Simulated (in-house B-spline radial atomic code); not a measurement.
RPA and GW calculation, with input and output: Sn²²⁺

Sn²²⁺, configuration [Ar] 3d10. Computed at this level: RPA, second-order and SOSEX correlation energies and G0W0 (contour deformation) on a non-relativistic mean field, all electrons, B-spline basis (in-house B-spline radial atomic code).

The input:
```
Z = 50
electrons = 28.0
configuration = [Ar] 3d10
hamiltonian = nr
method = kli
lmax = 9
spin_polarised = False
box_radius = 3.81
intervals = 66
```

Hardware: 1 thread of Arm Neoverse N1, 54 GiB of memory available, shared host.

Launched within a batch (the task file carries these settings):
```bash
python <driver script> task.json out
```

The program writes its results to a structured record and prints no log; tables and figures of this report are taken from that record.

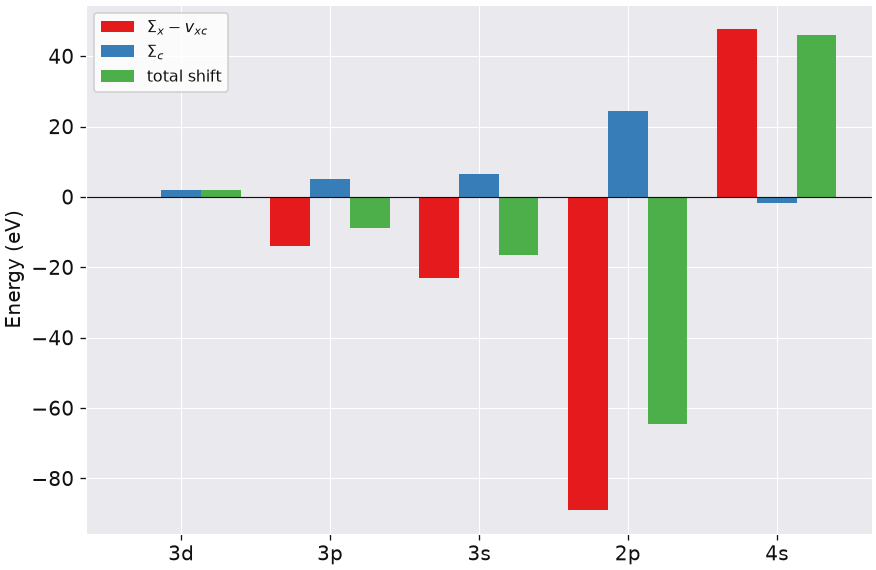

*Parts of the G₀W₀ correction to each level for Sn²²⁺ ([Ar] 3d¹⁰). All-electron spherical atom, non-relativistic, exchange-only KLI start, no spin-orbit coupling, Breit or QED terms; computed with a B-spline radial code. The quasi-particle equation is solved at full frequency; levels of low quasi-particle weight Z are left out. Σ columns are in eV, and Σc holds an estimate for the angular momenta beyond the basis.*

G₀W₀ moves the highest occupied level, 3d, from −1138.7 to −1136.7 eV (renormalisation factor Z = 0.99). The empty level 4s goes from −671.4 to −625.4 eV.

```tsv
Level	Mean field (eV)	Σx − vxc (eV)	Σc (eV)	Z	G₀W₀ (eV)
3d	−1138.7	0.0	2.0	0.99	−1136.7
3p	−1337.7	−13.9	5.2	0.99	−1346.4
3s	−1446.3	−22.9	6.5	0.99	−1462.7
2p	−4547.4	−88.9	24.4	0.95	−4611.9
4s	−671.4	47.8	−1.8	1.00	−625.4
```

Summary:

- outcome: converged
- mean-field total energy: −5811.32334 hartree
- total energy with exact exchange alone: −5811.32334 hartree
- exact exchange energy: −138.44228 hartree
- RPA correlation, extrapolated in the angular momentum of the empty orbitals: −2.15105 hartree
- RPA correlation, as summed: −2.12086 hartree
- direct second-order term: −2.28829 hartree
- second-order exchange term: 0.65810 hartree
- SOSEX term: 0.63634 hartree
- wall time: 3.3 s

Notes:

Relativity is left out, which matters for an atom this heavy. Caveats: relativity is absent.
